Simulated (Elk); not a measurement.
**Which kernel shows the exciton? All-electron spectra of AlP (F-43m)**

Aim: the absorption spectrum of AlP (F-43m) from independent particles, RPA, two TDDFT kernels and the Bethe-Salpeter equation.

Main program and level: Elk 11.2.3 (patched build); PBE with a scissors shift, linear response and BSE, all-electron APW+lo.

**1. Set-up**

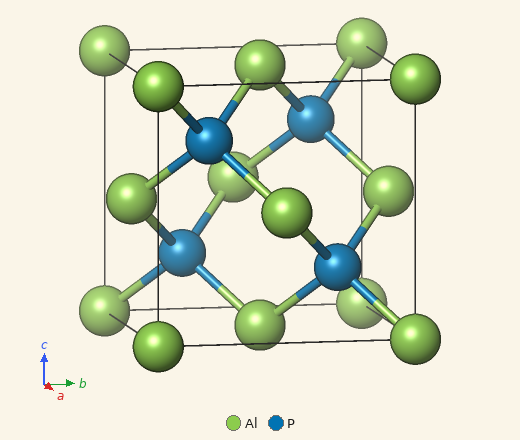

The starting structure, seen slightly off an axis (aluminium green, phosphorus blue). This picture shows the conventional cell, with its axes. Bonds to atoms that aren't drawn are left out. Some periodic images of atoms are drawn too.

The cell and positions are those that the Materials Project relaxed with its own functionals (PBE, PBE+U or r2SCAN), kept fixed.

**2. Ground state**

Input file elk.in:

```
tasks
  0

xctype
  20

rgkmax
  8.5

gmaxvr
  18.0

lmaxapw
  10

lmaxo
  8

nxlo
  2

lorbcnd
  .true.

autolinengy
  .true.

tshift
  .false.

ngridk
  6 6 6

swidth
  0.0005

maxscl
  80

sppath
  './'

avec
  -0.0000000000 5.1712047621 5.1712047621
  5.1712047621 -0.0000000000 5.1712047621
  5.1712047621 5.1712047621 -0.0000000000

atoms
  2
  'Al.in'
  1
  0.0000000000 0.0000000000 0.0000000000
  'P.in'
  1
  0.7500000000 0.7500000000 0.7500000000
```

On the command line:

```bash
OMP_NUM_THREADS=8 elk > log
```

Numbers of over 12 decimals in the logs are rounded to 6 here.

Log:

```text
┌─────────────────────────┐
│ Elk code version 11.2.3 │
└─────────────────────────┘

All units are atomic (Hartree, Bohr, etc.)

┌─────────────────────────────────────────────────┐
│ Ground-state run starting from atomic densities │
└─────────────────────────────────────────────────┘

Lattice vectors :
  -0.000000000       5.171204762       5.171204762
   5.171204762      -0.000000000       5.171204762
   5.171204762       5.171204762      -0.000000000

Reciprocal lattice vectors :
 -0.6075165843      0.6075165843      0.6075165843
  0.6075165843     -0.6075165843      0.6075165843
  0.6075165843      0.6075165843     -0.6075165843

Unit cell volume      :    276.5700828
Brillouin zone volume :   0.8968801358

Muffin-tin inner radius fraction :   0.1000000000E-01

Nuclei treated as point charges

Species : 1 (Al)
 parameters loaded from : Al.in
 name : aluminium
 nuclear charge    :   -13.00000000
 electronic charge :    13.00000000
 atomic mass :    49184.33496
 muffin-tin radius :    2.200000000
 number of radial points in muffin-tin :    793
 inner part over the whole radius :   0.9821194981E-02
 number on inner part of muffin-tin    :    552
 approximate nuclear radius :   0.5839653600E-04
 number of mesh points to nuclear radius :    244
 atomic positions (lattice), magnetic fields (Cartesian) :
  1 :   0.00000000  0.00000000  0.00000000    0.00000000  0.00000000  0.00000000

Species : 2 (P)
 parameters loaded from : P.in
 name : phosphorus
 nuclear charge    :   -15.00000000
 electronic charge :    15.00000000
 atomic mass :    56461.71230
 muffin-tin radius :    2.200000000
 number of radial points in muffin-tin :    793
 inner part over the whole radius :   0.9987340520E-02
 number on inner part of muffin-tin    :    554
 approximate nuclear radius :   0.6081821256E-04
 number of mesh points to nuclear radius :    248
 atomic positions (lattice), magnetic fields (Cartesian) :
  1 :   0.75000000  0.75000000  0.75000000    0.00000000  0.00000000  0.00000000

Total number of atoms per unit cell :    2
Total muffin-tin volume :    89.20447620
 ratio of muffin-tin to unit cell volume :   0.3225384152

Spin treatment :
 spin-unpolarised

Number of Bravais lattice symmetries :   48
Number of crystal symmetries         :   24
Crystal has no inversion symmetry
Complex Hermitian eigensolver will be used

k-point grid :      6     6     6
k-point offset :    0.000000000       0.000000000       0.000000000
k-point set is reduced with full crystal symmetry group
Total number of k-points :       22

Muffin-tin radius times maximum |G+k| :    8.500000000
 using average radius
Maximum |G+k| for APW functions       :    3.863636364
Maximum (1/2)|G+k|²                   :    7.463842975
Maximum |G| for potential and density :    18.00000000
Constant for pseudocharge density :   10
 order of it for each species :   17  17
[...]
core electron kinetic       :      515.61920850291
 Coulomb                     :     -1130.5114415744
 Coulomb potential           :     -852.45752570335
 nuclear-nuclear             :     -102.45149742724
 electron-nuclear            :     -1205.7083726256
 Hartree                     :      177.64842847845
 Madelung                    :     -704.28267872273
 xc potential                :     -57.501755101273
 exchange                    :     -40.853628756935
 correlation                 :     -1.084338
 electron entropic           :    -0.10217637072760E-11
 total energy                :     -585.28980808512

Difference between fixed linearisation and Fermi energies (dlefe) :  -0.1641981452

Density of states at Fermi energy :   0.1999315061E-06
 (states/Hartree/unit cell)

Estimated indirect band gap :   0.8568699553E-01
 from k-point 1 to k-point 16
Estimated direct band gap   :   0.1353897187
 at k-point 1

Charges :
 core                        :    14.00000000
 valence                     :    14.00000000
 interstitial                :    3.125694377
 muffin-tins (core leakage)
  species : 1 (Al)
   atom 1                    :    11.19047651     (  0.4865446731E-03)
  species : 2 (P)
   atom 1                    :    13.68382911     (  0.3114187230E-03)
 total in muffin-tins        :    24.87430562
 total calculated charge     :    27.99926006
 total charge                :    28.00000000
 error                       :   0.7399417117E-03

[... loops left out ...]

┌──────────────────┐
│ Loop number : 14 │
└──────────────────┘

Energies :
 Fermi                       :     0.167174
 sum of occupied eigenvalues :     -319.88626269264
 electron kinetic            :      586.69173628681
 core electron kinetic       :      515.33416743916
 Coulomb                     :     -1129.7972261819
 Coulomb potential           :     -852.51359443656
 nuclear-nuclear             :     -102.45149742724
 electron-nuclear            :     -1204.1601422021
 Hartree                     :      176.81441344739
 Madelung                    :     -703.54042896365
 xc potential                :     -54.064404542892
 exchange                    :     -40.774759544601
 correlation                 :     -1.087178
 electron entropic           :    -0.10217828436703E-11
 total energy                :     -584.96742708379

Difference between fixed linearisation and Fermi energies (dlefe) :  -0.1700438264

Density of states at Fermi energy :   0.1999313541E-06
 (states/Hartree/unit cell)

Estimated indirect band gap :   0.5854268110E-01
 from k-point 1 to k-point 16
Estimated direct band gap   :   0.1191034833
 at k-point 1

Charges :
 core                        :    14.00000000
 valence                     :    14.00000000
 interstitial                :    3.244213988
 muffin-tins (core leakage)
  species : 1 (Al)
   atom 1                    :    11.26982742     (  0.4715983532E-03)
  species : 2 (P)
   atom 1                    :    13.48595859     (  0.3182051549E-03)
 total in muffin-tins        :    24.75578601
 total calculated charge     :    27.99926168
 total charge                :    28.00000000
 error                       :   0.7383167765E-03

┌──────────────────────────────┐
│ Self-consistent loop stopped │
└──────────────────────────────┘

Warning : core states of species 1 leak from the muffin-tin :   0.4715983532E-03

Warning : core states of species 2 leak from the muffin-tin :   0.3182051549E-03

Wrote STATE.OUT
```

The job ended after 8 s (8 threads of Arm Neoverse V2, shared host; peak memory 0.18 GiB).

Gap 1.59 eV, least direct gap 3.24 eV on this mesh.

**3. TB09 potential**

The TB09 potential is fitted to give wider gaps than a GGA at the cost of a density functional; the difference of the two least direct gaps sets the scissors shift.

Edit elk.in of step 2 so:

```diff
@@ -4,3 +4,3 @@
 xctype
-  20
+  100 208 12
 
@@ -18,9 +18,3 @@
 
-nxlo
-  2
-
 lorbcnd
-  .true.
-
-autolinengy
   .true.
@@ -37,3 +31,12 @@
 maxscl
-  80
+  35
+
+mixtype
+  3
+
+epspot
+  1.e-5
+
+epsengy
+  1.0
```

On the command line:

```bash
OMP_NUM_THREADS=8 elk > log
```

Log:

```text
┌─────────────────────────┐
│ Elk code version 11.2.3 │
└─────────────────────────┘

All units are atomic (Hartree, Bohr, etc.)

┌─────────────────────────────────────────────────┐
│ Ground-state run starting from atomic densities │
└─────────────────────────────────────────────────┘

Lattice vectors :
  -0.000000000       5.171204762       5.171204762
   5.171204762      -0.000000000       5.171204762
   5.171204762       5.171204762      -0.000000000

Reciprocal lattice vectors :
 -0.6075165843      0.6075165843      0.6075165843
[...]
species : 2 (P)
   atom 1                    :    13.53894763     (  0.2875928546E-03)
 total in muffin-tins        :    24.76674559
 total calculated charge     :    27.99941735
 total charge                :    28.00000000
 error                       :   0.5826503075E-03

Tran-Blaha '09 constant c :    1.163785076

┌──────────────────────────────┐
│ Self-consistent loop stopped │
└──────────────────────────────┘

Warning : core states of species 1 leak from the muffin-tin :   0.3820334691E-03

Warning : core states of species 2 leak from the muffin-tin :   0.2875928546E-03

Wrote STATE.OUT
[key lines of the parts left out:]
total energy                :     -542.97785167036
```

Wall time 24 s (8 threads); peak memory 0.23 GiB.

Gap 2.40 eV, least direct gap 4.32 eV on this mesh. The potential's own target was not met, but the gap had settled. The shift taken is 1.077 eV.

**4. Shifted mesh for spectra**

Spectra converge faster on a mesh shifted off the symmetry points, so the states are solved again there.

Edit elk.in of step 3 so:

```diff
@@ -4,3 +4,3 @@
 xctype
-  100 208 12
+  20
 
@@ -18,3 +18,9 @@
 
+nxlo
+  2
+
 lorbcnd
+  .true.
+
+autolinengy
   .true.
@@ -25,3 +31,3 @@
 ngridk
-  6 6 6
+  4 4 4
 
@@ -31,12 +37,9 @@
 maxscl
-  35
+  80
 
-mixtype
-  3
+vkloff
+  0.05 0.15 0.25
 
-epspot
-  1.e-5
-
-epsengy
-  1.0
+nempty
+  10
```

On the command line:

```bash
OMP_NUM_THREADS=8 elk > log
```

Log:

```text
┌─────────────────────────┐
│ Elk code version 11.2.3 │
└─────────────────────────┘

All units are atomic (Hartree, Bohr, etc.)

┌─────────────────────────────────────────────────┐
│ Ground-state run starting from atomic densities │
└─────────────────────────────────────────────────┘

Lattice vectors :
  -0.000000000       5.171204762       5.171204762
   5.171204762      -0.000000000       5.171204762
   5.171204762       5.171204762      -0.000000000

Reciprocal lattice vectors :
 -0.6075165843      0.6075165843      0.6075165843
[...]
species : 1 (Al)
   atom 1                    :    11.26908034     (  0.4714728576E-03)
  species : 2 (P)
   atom 1                    :    13.49052492     (  0.3184469505E-03)
 total in muffin-tins        :    24.75960526
 total calculated charge     :    27.99925028
 total charge                :    28.00000000
 error                       :   0.7497175335E-03

┌──────────────────────────────┐
│ Self-consistent loop stopped │
└──────────────────────────────┘

Warning : core states of species 1 leak from the muffin-tin :   0.4714728576E-03

Warning : core states of species 2 leak from the muffin-tin :   0.3184469505E-03

Wrote STATE.OUT
[key lines of the parts left out:]
total energy                :     -584.96576022244
```

Wall time 18 s (8 threads); peak memory 0.2 GiB; 2 min of CPU time.

Gap 1.70 eV, least direct gap 3.49 eV on this mesh.

**5. Independent particles**

The simplest spectrum: a sum over transitions, no local fields.

Edit elk.in of step 4 so:

```diff
@@ -1,3 +1,4 @@
 tasks
-  0
+  120
+  121
 
@@ -33,8 +34,2 @@
 
-swidth
-  0.0005
-
-maxscl
-  80
-
 vkloff
@@ -44,2 +39,20 @@
   10
+
+swidth
+  0.00551
+
+scissor
+  0.03957
+
+gmaxrf
+  2.5
+
+wplot
+  266 100 0
+  0.0 0.4894
+
+optcomp
+  1 1
+  2 2
+  3 3
```

On the command line:

```bash
OMP_NUM_THREADS=8 elk > log
```

Log:

```text
┌─────────────────────────────────┐
│ Elk code version 11.2.3 started │
└─────────────────────────────────┘

Info(readinput): the functional depends on the density's gradient
 muffin-tin radial points multiplied by    2.00000
 (not where nrmtscf is given)

┌────────────────────┐
│ Current task : 120 │
└────────────────────┘

Info(genpmat): 1 of 64 k-points
Info(genpmat): 2 of 64 k-points
[... further progress lines ...]

Info(writepmat):
 momentum matrix elements written to file PMAT.OUT

┌────────────────────┐
│ Current task : 121 │
└────────────────────┘
Info(dielectric): 1 of 64 k-points
Info(dielectric): 3 of 64 k-points
[... further progress lines ...]

Info(dielectric):
 dielectric tensor written to EPSILON_ij.OUT
 optical conductivity written to SIGMA_ij.OUT
 for components
  i = 1, j = 1
  i = 2, j = 2
  i = 3, j = 3

┌──────────────────┐
│ Elk code stopped │
└──────────────────┘
```

It took 1.1 s on 8 threads; peak memory 0.14 GiB; 4.3 s of CPU time.

ε(0) = 8.70, tallest peak 36.5 at 5.61 eV.

**6. RPA with local fields**

Local fields come in through the Hartree kernel.

Edit elk.in of step 5 so:

```diff
@@ -1,4 +1,3 @@
 tasks
-  120
-  121
+  320
 
@@ -47,3 +46,3 @@
 gmaxrf
-  2.5
+  1.5
 
@@ -57,2 +56,5 @@
   3 3
+
+fxctype
+  1
```

On the command line:

```bash
OMP_NUM_THREADS=8 elk > log
```

Log:

```text
┌─────────────────────────────────┐
│ Elk code version 11.2.3 started │
└─────────────────────────────────┘

Info(readinput): the functional depends on the density's gradient
 muffin-tin radial points multiplied by    2.00000
 (not where nrmtscf is given)

┌────────────────────┐
│ Current task : 320 │
└────────────────────┘
Info(tddftlr): 1 of 64 k-points
Info(tddftlr): 8 of 64 k-points
[... further progress lines ...]

Info(tddftlr):
 Dielectric tensor written to EPSILON_TDDFT_ij.OUT
 Inverse written to EPSINV_TDDFT_ij.OUT
 Macroscopic part written to EPSM_TDDFT_ij.OUT
 for components
  i = 1, j = 1
  i = 2, j = 2
  i = 3, j = 3

 Faraday angle parameters Δδ and Δβ written to FARADAY.OUT
 MOKE Kerr angle written to KERR_TDDFT.OUT
 Magnetic linear dichroism (MLD) spectrum written to MLD.OUT

 Note that the q-vector is zero and therefore the head of the
 tensor is a 3 × 3 matrix and the wings are 3 × ngrf matrices

┌──────────────────┐
│ Elk code stopped │
└──────────────────┘
```

Run time: 2.6 s. Hardware: 8 threads; peak memory 0.14 GiB; 14 s of CPU time.

ε(0) = 7.92, tallest peak 29.5 at 5.66 eV.

**7. Bootstrap kernel**

The bootstrap kernel is long-ranged and tied to the screening, and can bind an exciton.

Edit elk.in of step 6 so:

```diff
@@ -58,3 +58,3 @@
 fxctype
-  1
+  210
```

On the command line:

```bash
OMP_NUM_THREADS=8 elk > log
```

Log:

```text
┌─────────────────────────────────┐
│ Elk code version 11.2.3 started │
└─────────────────────────────────┘

Info(readinput): the functional depends on the density's gradient
 muffin-tin radial points multiplied by    2.00000
 (not where nrmtscf is given)

┌────────────────────┐
│ Current task : 320 │
└────────────────────┘
Info(tddftlr): 1 of 64 k-points
Info(tddftlr): 7 of 64 k-points
[... further progress lines ...]
Info(tddftlr): done 10 bootstrap iterations
 head of matrix v⁻¹⸍² f_xc v⁻¹⸍² :   0.1022159662
  multiplied by -4π gives α :   -1.284483714

Info(tddftlr):
 Dielectric tensor written to EPSILON_TDDFT_ij.OUT
 Inverse written to EPSINV_TDDFT_ij.OUT
 Macroscopic part written to EPSM_TDDFT_ij.OUT
 for components
  i = 1, j = 1
  i = 2, j = 2
  i = 3, j = 3

 Faraday angle parameters Δδ and Δβ written to FARADAY.OUT
 MOKE Kerr angle written to KERR_TDDFT.OUT
 Magnetic linear dichroism (MLD) spectrum written to MLD.OUT

 Note that the q-vector is zero and therefore the head of the
 tensor is a 3 × 3 matrix and the wings are 3 × ngrf matrices

┌──────────────────┐
│ Elk code stopped │
└──────────────────┘
```

Run time: 1.8 s. Hardware: 8 threads; peak memory 0.13 GiB; 10 s of CPU time.

ε(0) = 8.64, tallest peak 37.7 at 4.81 eV.

**8. Adiabatic LDA kernel**

A local kernel lacks the 1/q² term that binds excitons in a solid.

Edit elk.in of step 7 so:

```diff
@@ -58,3 +58,3 @@
 fxctype
-  210
+  3
```

On the command line:

```bash
OMP_NUM_THREADS=8 elk > log
```

Log:

```text
┌─────────────────────────────────┐
│ Elk code version 11.2.3 started │
└─────────────────────────────────┘

Info(readinput): the functional depends on the density's gradient
 muffin-tin radial points multiplied by    2.00000
 (not where nrmtscf is given)

┌────────────────────┐
│ Current task : 320 │
└────────────────────┘
Info(tddftlr): 1 of 64 k-points
Info(tddftlr): 8 of 64 k-points
[... further progress lines ...]

Info(tddftlr):
 Dielectric tensor written to EPSILON_TDDFT_ij.OUT
 Inverse written to EPSINV_TDDFT_ij.OUT
 Macroscopic part written to EPSM_TDDFT_ij.OUT
 for components
  i = 1, j = 1
  i = 2, j = 2
  i = 3, j = 3

 Faraday angle parameters Δδ and Δβ written to FARADAY.OUT
 MOKE Kerr angle written to KERR_TDDFT.OUT
 Magnetic linear dichroism (MLD) spectrum written to MLD.OUT

 Note that the q-vector is zero and therefore the head of the
 tensor is a 3 × 3 matrix and the wings are 3 × ngrf matrices

┌──────────────────┐
│ Elk code stopped │
└──────────────────┘
```

The job ended after 2.9 s (8 threads; peak memory 0.14 GiB; 11 s of CPU time).

ε(0) = 8.10, tallest peak 30.9 at 5.66 eV.

**9. Inverse dielectric matrix**

The static inverse dielectric matrix screens the electron-hole attraction in the next steps.

Edit elk.in of step 8 so:

```diff
@@ -1,3 +1,3 @@
 tasks
-  320
+  180
 
@@ -46,3 +46,3 @@
 gmaxrf
-  1.5
+  2.5
 
@@ -56,5 +56,2 @@
   3 3
-
-fxctype
-  3
```

On the command line:

```bash
OMP_NUM_THREADS=8 elk > log
```

Log:

```text
┌─────────────────────────────────┐
│ Elk code version 11.2.3 started │
└─────────────────────────────────┘

Info(readinput): the functional depends on the density's gradient
 muffin-tin radial points multiplied by    2.00000
 (not where nrmtscf is given)

┌────────────────────┐
│ Current task : 180 │
└────────────────────┘

Info(epsinv): 1 of 10 q-points
Info(epsinv): 2 of 10 q-points
[... further progress lines ...]

Info(writeepsinv):
 inverse RPA dielectric function, ϵ⁻¹(G,G',q,w), written to EPSINV.OUT

┌──────────────────┐
│ Elk code stopped │
└──────────────────┘
```

Run time: 19 s. Hardware: 8 threads; peak memory 0.15 GiB; 2.3 min of CPU time.

**10. BSE**

Light makes an electron and a hole together. The Bethe-Salpeter equation adds their screened attraction and their exchange, in a window of bands around the gap.

Edit elk.in of step 9 so:

```diff
@@ -1,3 +1,5 @@
 tasks
-  180
+  185
+  186
+  187
 
@@ -57,2 +59,8 @@
 
+nvbse
+  3
+
+ncbse
+  3
+
 sppath
```

On the command line:

```bash
OMP_NUM_THREADS=8 elk > log
```

Log:

```text
┌─────────────────────────────────┐
│ Elk code version 11.2.3 started │
└─────────────────────────────────┘

Info(readinput): the functional depends on the density's gradient
 muffin-tin radial points multiplied by    2.00000
 (not where nrmtscf is given)

┌────────────────────┐
│ Current task : 185 │
└────────────────────┘

Info(writehmlbse): setting up BSE Hamiltonian matrix
Info(hmlxbse): 1 of 64 k-points
Info(hmlxbse): 3 of 64 k-points
[... further progress lines ...]

Info(writehmlbse): BSE Hamiltonian matrix written to HMLBSE.OUT

┌────────────────────┐
│ Current task : 186 │
└────────────────────┘
Info(writeevbse): diagonalising the BSE Hamiltonian matrix

Info(writeevbse):
 BSE eigenvectors and eigenvalues written to EVBSE.OUT
 BSE eigenvalues written to EIGVAL_BSE.OUT

┌────────────────────┐
│ Current task : 187 │
└────────────────────┘

Info(dielectric_bse):
 dielectric tensor written to EPSILON_BSE_ij.OUT
 for components
  i = 1, j = 1
  i = 2, j = 2
  i = 3, j = 3

┌──────────────────┐
│ Elk code stopped │
└──────────────────┘
```

It took 19 s on 8 threads; peak memory 0.25 GiB; 2.5 min of CPU time.

ε(0) = 9.42, tallest peak 44.1 at 4.26 eV; lowest state 4.172 eV.

The ε₂, BSE has structure finer than the step of the table below, so its rows give means over 1 eV, whole bins alone (the curve runs from 0 to 13.3 eV). Peaks (eV: height): 4.3: 44.1.

Broadening 0.15 eV; scissors 1.08 eV from TB09; shifted mesh; transition window only; mean of xx, yy and zz. Limits: finite bands, cutoff and mesh; coarse k mesh; exciton not shown settled in the k mesh. ε₂, BSE against photon energy; means over each step:

```tsv
photon energy (eV)	ε₂, BSE
1	0.126
2	0.358
3	1.25
4	22.0
5	22.3
6	7.85
7	3.80
8	2.86
9	2.20
10	1.27
11	0.581
12	0.224
```

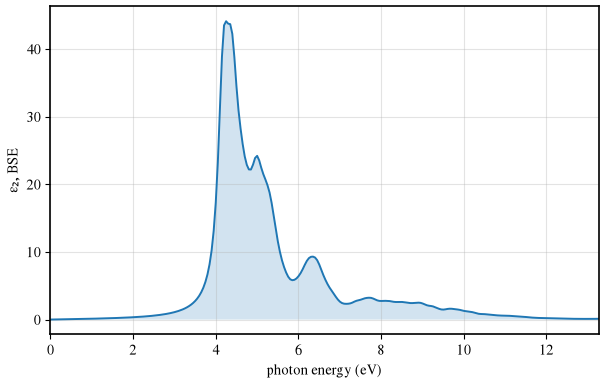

ε₂, BSE, plotted against photon energy.

(Part 1 of 2 ends here.)

[Paths, hosts, dates, memory and timing lines, banners, echoed tables and standing remarks are left out of the program output.]

[Logs are printed without paths, hosts, clocks, repeated set-up lines and the standing remarks that a program may print on its own settings, such as how far it seeks lower states.]

[Runs of the session that timed out or met a known fault of the program may be left out.]

[Hosts, paths, dates, database ids (printed as entryN), source tags and the programs' standing remarks are cut or masked in the printed files.]
